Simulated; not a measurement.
# Single-point calculation of BaTiO₃

- system: BaTiO₃ (Cm, 10 atoms in the cell)
- method: DFT r2SCAN+U, scalar-relativistic, plane waves, PAW, Ueff = 4 eV on Ti d, no spin polarisation

The structure derives from an entry of the Crystallography Open Database. It belongs to a series of runs on one base structure; here: mode 1 (-34.8 1/cm) frozen in, largest displacement +0.250 A. Figures and captions count atoms from 1; the log counts them from 0 in places.

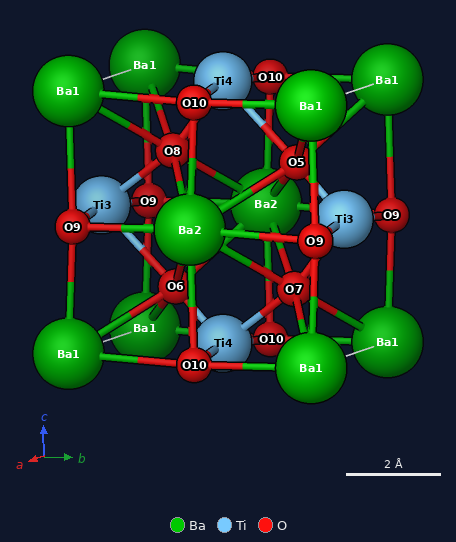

The input geometry (ball-and-stick view of the cell of the calculation, seen slightly off an axis; atoms are numbered from 1 in the order of the input). An atom can appear more than once, as a periodic image.

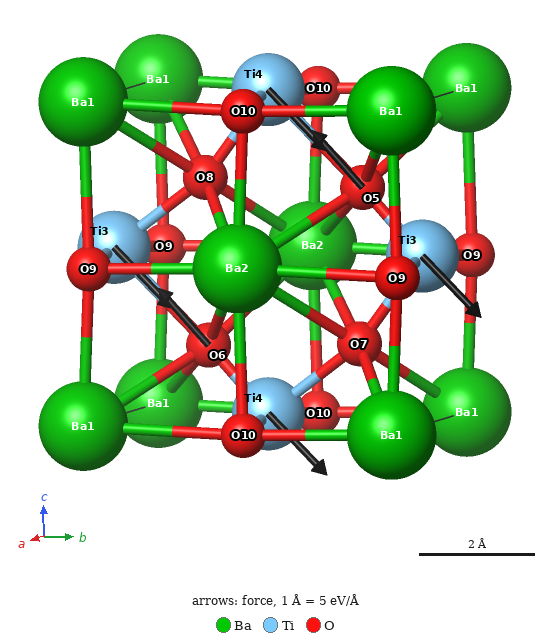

Forces on the atoms as black arrows (ball-and-stick view of the cell of the calculation, seen slightly off an axis; atoms are numbered from 1 in the order of the input); the smallest are left out. The largest act on Ti3, Ti4 (7.60 eV/Å); O5, O6 (6.77 eV/Å). The geometry is not a stationary point of this energy.

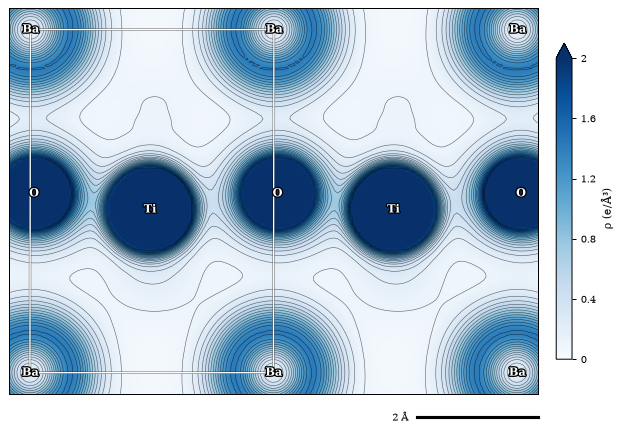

Valence charge density (pseudo) on the (001) plane of the calculation cell. The section cuts through Ba, Ti and O sites. Ba–O (2.71 Å): ρ is about 0.25 e/Å³ halfway. Ba–O (2.96 Å): ρ is about 0.15 e/Å³ halfway. Away from the nuclei the density in this plane falls to 0.03 e/Å³ at its lowest. The fields are those of the smooth PAW valence density.

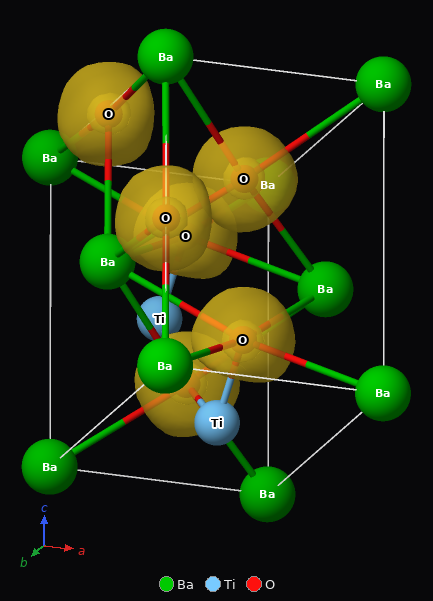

Isosurface of the ELF at 0.7 (yellow), seen at an oblique angle. Only the valence region is drawn (cores and ρ < 0.01 e/Å³ removed). Sticks mark near contacts. The outline is the calculation cell. Values along the shortest contacts: Ti–O (1.59 Å): the ELF is about 0.35 at the midpoint. Ba–O (2.71 Å): the ELF is about 0.15 at the midpoint, which marks ionic bonding with no shared pair.

These pictures come from the run below.

### The input
```yaml
crystal:
  lattice:
    - [0.0, -2.8424767306, -2.8480072403]
    - [-3.9951440287, 2.8424767306, -2.8480072403]
    - [3.9951440287, 2.8424767306, -2.8480072403]
  atoms:
    - { symbol: Ba, position: [0.9955938989, 0.9971137879, 0.9984801111] }
    - { symbol: Ba, position: [0.9955938989, 0.4971137879, 0.4984801111] }
    - { symbol: Ti, position: [0.4864246425, 0.9731111836, 0.5133134588] }
    - { symbol: Ti, position: [0.4864246425, 0.4731111836, 1.0133134588] }
    - { symbol: O, position: [0.5052865987, 0.7839312827, 0.7213553159] }
    - { symbol: O, position: [0.5052865987, 0.2839312827, 0.2213553159] }
    - { symbol: O, position: [0.5045657043, 0.7732775237, 0.2386316319] }
    - { symbol: O, position: [0.5045657043, 0.2732775237, 0.7386316319] }
    - { symbol: O, position: [0.0119091556, 0.0196759034, 0.484889801] }
    - { symbol: O, position: [0.0119091556, 0.5196759034, -0.015110199] }
basis:
  ecutwfc: 500
kpoints:
  mp_grid: { grid: [6, 4, 4] }
hamiltonian:
  xc: r2scan
  hubbard: { sites: [{ species: Ti, l: d, u_eff: 4.0 }] }
scf:
  occupations: { method: gaussian, width: 0.05 }
output:
  forces: true
  stress: true
  eigenvalues: true
  write_density: true
  write_potential: true
  elf: true
  volumetric_format: npy
```

Command:
```bash
dft run input.yaml --threads 2 --pin off --max-ram 5120MiB --backend cpu --events-out ev --progress --plain --runs-dir out
```

### Output
```
Ba: projections on atomic orbitals take those of the free atom [Kr 4d10] 5s2 5p6 6s2, of charge +0.00 (hamiltonian.pseudopotentials.projection_atoms); the dataset's partial waves leave at most 9.7e-6 of an orbital's norm unspanned inside its sphere
Ti: projections on atomic orbitals take those of the free atom [Ne] 3s2 3p6 3d2 4s2, of charge +0.00 (hamiltonian.pseudopotentials.projection_atoms); the dataset's partial waves leave at most 4.1e-7 of an orbital's norm unspanned inside its sphere
O: projections on atomic orbitals take those of the free atom [He] 2s2 2p4, of charge +0.00 (hamiltonian.pseudopotentials.projection_atoms); the dataset's partial waves leave at most 1.9e-8 of an orbital's norm unspanned inside its sphere
Engine: dft, x86_64-unknown-linux-gnu
Pseudopotentials: kind: paw
Pseudopotential: Ba, paw, valence charge 10, recommended cutoff 500 eV (meta_gga), Ba.paw
Pseudopotential: Ti, paw, valence charge 12, recommended cutoff 500 eV (meta_gga), Ti.paw
Pseudopotential: O, paw, valence charge 6, recommended cutoff 500 eV (meta_gga), O.paw
Functional definition: r2SCAN
  parameter k0 = 0.174
  parameter k1 = 0.065
  parameter a1 = 4.9479
  exchange = r2scan_x(k0 = k0, k1 = k1, a1 = a1)
  correlation = r2scan_c
Crystal: 10 atoms, lattice volume = 129.369 Å³
Basis set: ecut = 500 eV, 3291 PW (Γ), exchange–correlation on 120×180×180 points (64 copies of the dense FFT grid, shifted against one another)
Bands: 50, of which v1, the nominal top of the filled ones, is band 40 counted from 1 (39 counted from 0)
Symmetry: 2 space group operations
Space group: P1 (ITA 1), of the structure as read, at distance tolerance 5.1e-5 Å
k-points: 52 of 96 (time reversal used)
Non-local potential: Ba, projectors of the file, l = 0: 3, l = 1: 2, l = 2: 2, l = 3: 2
Non-local potential: Ti, projectors of the file, l = 0: 3, l = 1: 2, l = 2: 3, l = 3: 1
Non-local potential: O, projectors of the file, l = 0: 2, l = 1: 2, l = 2: 1
PAW form: soft (Blöchl's): semilocal exchange-correlation on the pseudo side does not see the compensation charge
PAW frozen core: Ba, regenerated for the run's functional (the file was generated under x = pbe(κ = 0.804, μ = 0.2195149727645171), c = pbe(β = 0.06672455060314922))
PAW frozen core: Ti, regenerated for the run's functional (the file was generated under x = pbe(κ = 0.804, μ = 0.2195149727645171), c = pbe(β = 0.06672455060314922))
PAW frozen core: O, regenerated for the run's functional (the file was generated under x = pbe(κ = 0.804, μ = 0.2195149727645171), c = pbe(β = 0.06672455060314922))
PAW one-centre angular grid: Ba, 302 points (default); XC on 160 Gauss nodes
PAW one-centre angular grid: Ti, 590 points (default); XC on 160 Gauss nodes
PAW one-centre angular grid: O, 302 points (default); XC on 160 Gauss nodes
Initial density: superposition of atomic densities (chi_scale 0.1, normalization cell, long waves of neutral atoms under a Hubbard term (reshape's long-wave potential 0.00 eV rms, cloud 2.81 Å wide))
Initial wavefunctions: pseudopotential atomic-orbital guess
Functional: x = r2scan, c = r2scan; τ floored in thin density (d = 2e-4 eV/Å³)
SCF iter   1: F=—  HF=-20359.258649 eV  |F-HF|=—  |Δ(HF+E_count)|=         —  Δρ=6.37e-2  dr2=5.74e0  dr2_τ=8.55e-1  ethr=3.10e-3  ⟨swp⟩=9.2  Hψ=12548  notcnv=0
preconditioner: auto → Resta (q_TF=auto, 2.518 Å⁻¹)  ε∞=4.5  [insulator: Δε(μ)=4.281 eV  Ē_g=13.442 eV  σ=0.050 eV  W_gap=1.00  n_scr=38 (ndim 8)  ℏωp=25.3 eV  f_vac=0.000  D(μ)=0.00/eV (n_scr^D=0)  ε∞_Penn≈4.5]
SCF iter   2: F=—  HF=-20359.288216 eV  |F-HF|=—  |Δ(HF+E_count)|=   2.96e-2  Δρ=3.41e-2  dr2=1.14e0  dr2_τ=1.53e-1  ethr=3.10e-3  ⟨swp⟩=3.7  Hψ=5752  notcnv=0  defer=182
SCF iter   3: F=—  HF=-20359.356263 eV  |F-HF|=—  |Δ(HF+E_count)|=   6.80e-2  Δρ=1.43e-2  dr2=2.89e-1  dr2_τ=2.65e-2  ethr=1.43e-3  ⟨swp⟩=2.9  Hψ=3999  notcnv=0  defer=182
SCF iter   4: F=—  HF=-20359.359257 eV  |F-HF|=—  |Δ(HF+E_count)|=   2.99e-3  Δρ=4.61e-3  dr2=2.23e-2  dr2_τ=2.93e-3  ethr=3.62e-4  ⟨swp⟩=3.2  Hψ=5101  notcnv=0  defer=168
SCF iter   5: F=—  HF=-20359.359393 eV  |F-HF|=—  |Δ(HF+E_count)|=   1.36e-4  Δρ=1.37e-3  dr2=2.05e-3  dr2_τ=2.48e-4  ethr=2.79e-5  ⟨swp⟩=2.9  Hψ=4598  notcnv=0  defer=160
SCF iter   6: F=—  HF=-20359.359564 eV  |F-HF|=—  |Δ(HF+E_count)|=   1.70e-4  Δρ=6.63e-4  dr2=4.24e-4  dr2_τ=6.21e-5  ethr=2.57e-6  ⟨swp⟩=2.0  Hψ=3896  notcnv=0  defer=160
SCF iter   7: F=—  HF=-20359.359507 eV  |F-HF|=—  |Δ(HF+E_count)|=   5.70e-5  Δρ=1.27e-4  dr2=1.62e-5  dr2_τ=2.13e-6  ethr=5.30e-7  ⟨swp⟩=2.0  Hψ=4024  notcnv=0  defer=158
SCF iter   8: F=—  HF=-20359.359515 eV  |F-HF|=—  |Δ(HF+E_count)|=   8.28e-6  Δρ=2.30e-5  dr2=8.28e-7  dr2_τ=4.70e-8  ethr=2.02e-8  ⟨swp⟩=2.0  Hψ=3893  notcnv=0  defer=158
SCF iter   9: F=-20359.359515 eV  HF=-20359.359515 eV  |F-HF|=7.75e-9  |Δ(HF+E_count)|=   1.88e-7  Δρ=4.60e-6  dr2=3.20e-8  dr2_τ=2.83e-9  ethr=1.25e-10  ⟨swp⟩=18.5  Hψ=21961  notcnv=0
SCF 1 converged in 9 iterations: F = -20359.359515 eV  dr2 = 3.20e-8
  greatest PAW one-centre occupation: 1.000 electrons in one spin orbital (limit 2), on the Ti atom at site 3 (counted from 0), in its partial waves of l = 1
SCF converged after 9 iterations
Free energy (F): -20359.359515 eV
Harris-Foulkes:  -20359.359515 eV  (|F-HF|=7.75e-9)
Internal energy: -20359.359515 eV  (E = F + TS)
E sigma→0 (E₀):  -20359.359515 eV
Fermi energy:    11.974340 eV
--- Per-component energies (eV) ---
  E_band       = -356.700166
  E_kinetic    = 1962.415924
  E_local      = -4373.882461  (includes V_loc(G=0)·N_el)
  E_nonlocal   = 400.599187
  E_hartree    = 1717.290347
  E_xc         = -953.328105
  E_vxc        = -1212.782437  (∫ρ·V_xc dr)
  E_hubbard    = 6.814249  (on-site DFT+U / exact-exchange correction)
  E_vhub       = 4.653657  (the Hubbard potential's part of the band-sum identity)
  E_paw        = -13573.294104  (= ΣΔE_a)
  E_vpaw       = -646.304025  (= ΣTr[D̂ρ^β])
  E_aug_tail   = 0.006349  (compensation charges beyond the density's cutoff)
  E_vtau       = 74.012106  (kinetic-family band-sum trace: ∫τ·v_τ [+ j·A + Jᵃ·Aᵃ] dr)
  E_ewald      = -5545.423174
  E_core_change = -0.557728  (= ΣΔE_core)
  E_smearing   = -0.000000  (= −TS)
  E_closure    = -0.000000  (closes the sum)
  Σ components = -20359.359515   (vs F -20359.359515, Δ=0.00e0)
--- Forces (eV/Å), atoms counted from 1 ---
  atom   1  Ba     0.21326599     0.00010107    -0.02067099
  atom   2  Ba     0.21326599     0.00010107    -0.02067099
  atom   3  Ti    -7.59155457     0.00006317    -0.26436776
  atom   4  Ti    -7.59155457     0.00006317    -0.26436776
  atom   5  O      6.76172138     0.00015706    -0.28690418
  atom   6  O      6.76172138     0.00015706    -0.28690418
  atom   7  O      0.30683370    -0.27376283     0.28608327
  atom   8  O      0.30683370    -0.27376283     0.28608327
  atom   9  O      0.30983339     0.27343715     0.28583410
  atom  10  O      0.30983339     0.27343715     0.28583410
  max |Σ_I F_I| component: 2.00e-4 eV/Å
--- Stress (GPa, compression-positive) ---
       32.390428       0.000361      -0.669000
        0.000361       3.258524      -0.006224
       -0.669003      -0.006224       2.968586
  P = ⅓ Tr σ = 12.8725 GPa (128.725 kbar)
--- Band table (eV; the first three rows and the last of 52) ---
  k-point 0: bands = ["-48.9550", "-48.9526", "-24.7560", "-24.7063", "-24.0788", "-24.0362", "-24.0342", "-24.0312", "-15.4732", "-15.2551", "-8.0079", "-7.5929", "-7.0920", "-7.0799", "-6.8301", "-6.7089", "-0.4549", "-0.2999", "-0.2988", "-0.2314", "-0.1404", "0.0736", "5.5451", "5.6935", "6.3418", "6.5796", "7.2793", "7.3131", "7.4674", "7.8821", "7.9243", "7.9302", "8.3927", "8.9000", "9.0325", "9.2793", "9.3898", "9.6125", "9.6523", "9.7019", "13.6853", "14.6081", "14.6996", "14.9658", "15.2932", "15.3656", "15.5662", "15.5689", "15.5958", "15.9503"]
  k-point 1: bands = ["-48.9547", "-48.9530", "-24.7488", "-24.7137", "-24.0725", "-24.0419", "-24.0344", "-24.0318", "-15.4380", "-15.2835", "-7.9751", "-7.6947", "-7.1469", "-7.1226", "-6.7464", "-6.7102", "-0.3831", "-0.2764", "-0.2482", "-0.1165", "-0.0364", "0.0158", "5.6463", "5.9586", "6.4802", "6.8626", "6.9176", "7.1348", "7.1943", "7.7191", "7.8438", "7.8962", "8.5933", "8.7791", "8.9683", "8.9886", "9.1876", "9.4324", "9.5509", "9.6331", "13.8519", "14.4877", "14.7557", "14.8003", "15.1818", "15.4246", "15.5758", "15.9600", "16.0803", "16.1977"]
  k-point 2: bands = ["-48.9539", "-48.9539", "-24.7314", "-24.7314", "-24.0573", "-24.0573", "-24.0331", "-24.0331", "-15.3575", "-15.3575", "-7.8699", "-7.8699", "-7.1643", "-7.1643", "-6.7054", "-6.7054", "-0.3108", "-0.3108", "-0.1216", "-0.1216", "0.0707", "0.0707", "6.1454", "6.1454", "6.5391", "6.5391", "6.8162", "6.8162", "7.3571", "7.3571", "7.8479", "7.8479", "8.6262", "8.6262", "8.9054", "8.9054", "9.1132", "9.1132", "9.4940", "9.4940", "14.2768", "14.2768", "14.7477", "14.7477", "15.1101", "15.1101", "15.8644", "15.8644", "17.1859", "17.1859"]
  k-point 51: bands = ["-48.9528", "-48.9526", "-24.7560", "-24.7026", "-24.0802", "-24.0787", "-24.0784", "-24.0313", "-15.2551", "-15.2522", "-7.9531", "-7.5929", "-7.0802", "-6.8475", "-6.8468", "-6.8300", "-0.4550", "-0.3328", "-0.3304", "-0.2313", "0.0736", "0.1770", "5.5451", "5.6938", "5.7921", "6.3423", "6.5807", "6.6162", "6.8596", "7.0224", "7.1153", "7.8825", "8.0488", "8.3924", "8.6349", "8.6606", "9.2793", "9.3891", "9.6127", "10.2082", "14.9655", "15.0710", "15.1541", "15.3325", "15.3652", "15.5656", "15.6341", "15.9501", "18.0744", "18.1228"]
Occupation matrices written to [file]
```

### Key numbers

| quantity | value |
| --- | --- |
| outcome | converged |
| space group (tolerance 0.01 Å) | Cm (8) |
| electrons treated | 80 |
| free energy | −20359.3595 eV |
| Fermi energy | 11.974 eV |
| gap on the k-point mesh | 3.42 eV |
| pressure | 12.87 GPa |
| largest force (length of the vector) | 7.596 eV/Å |
| hardware | 2 threads of AMD EPYC (Zen 5), 32 GiB of memory available, shared host |
| wall time | 21 s (CPU time 42 s) |
| peak memory | 1.1 GiB |
